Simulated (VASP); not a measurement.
Ca

```cif
data_structure
_symmetry_space_group_name_H-M 'P 1'
_symmetry_Int_Tables_number 1
_cell_length_a 4.4800
_cell_length_b 4.4800
_cell_length_c 4.4800
_cell_angle_alpha 90.000
_cell_angle_beta 90.000
_cell_angle_gamma 90.000
_cell_volume 89.92
loop_
_atom_site_label
_atom_site_type_symbol
_atom_site_fract_x
_atom_site_fract_y
_atom_site_fract_z
_atom_site_occupancy
Ca1 Ca 0.00000 0.00000 0.00000 1
Ca2 Ca 0.50000 0.50000 0.50000 1
```

Space group Im-3m.

Computed with VASP, Kohn-Sham DFT of a periodic cell, PBE, VASP PAW PBE potentials, minimal.

Core electrons are frozen (PAW), and the valence fields are smoothed inside the atomic spheres.

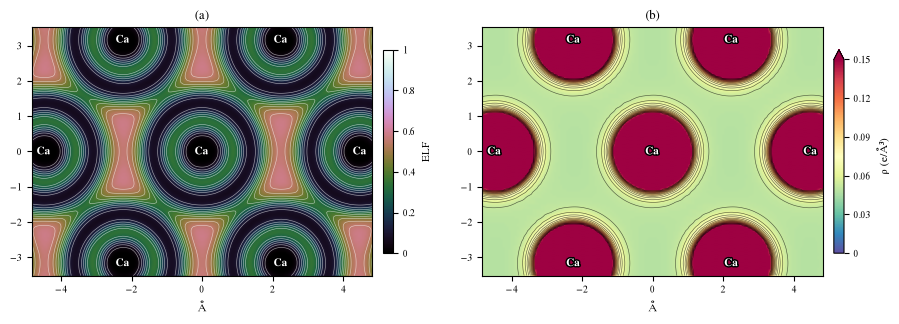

Figure 1. (a) electron localisation function; (b) valence charge density (pseudo) on the (101̄) plane of the conventional cell.

> What does the map show?

- The section cuts through Ca sites.
- Ca–Ca (3.88 Å): ρ at the midpoint is about 0.05 e/Å³; the ELF is about 0.35 at the midpoint: no shared electron pair shows on this line.
- Between the atoms the lowest density in this plane is 0.05 e/Å³.

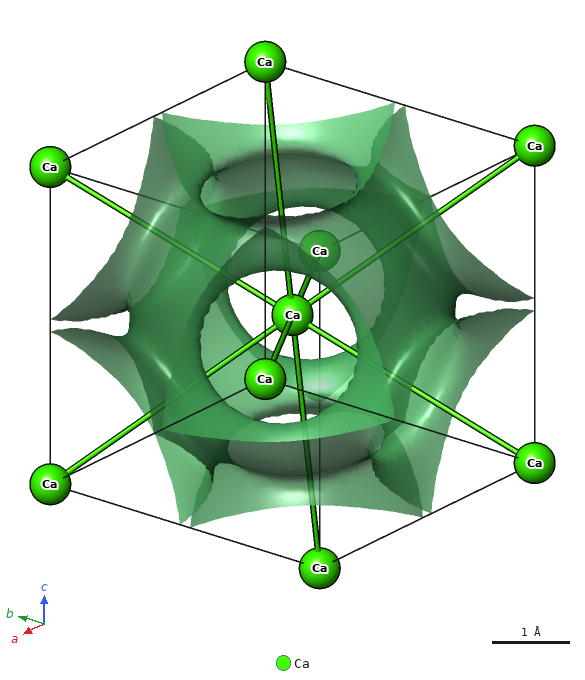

Figure 2. Isosurface of the electron localisation function at 0.55 (green), seen at an oblique angle. Only the valence region is drawn (cores and ρ < 0.01 e/Å³ removed). Sticks mark near contacts.

> Describe the localisation domains.

The ELF exceeds this value in one network that runs through the whole crystal, counted in one cell of 2 atoms. Regions shared between cells count once. There are no localised bonds or lone pairs at this value.

The PBE single point behind this took 11 s on one MPI rank of Intel Xeon Platinum 8488C (Sapphire Rapids). The command was `mpirun -np 1 vasp_std > vasp.out`. The host was shared, so the time is rough.
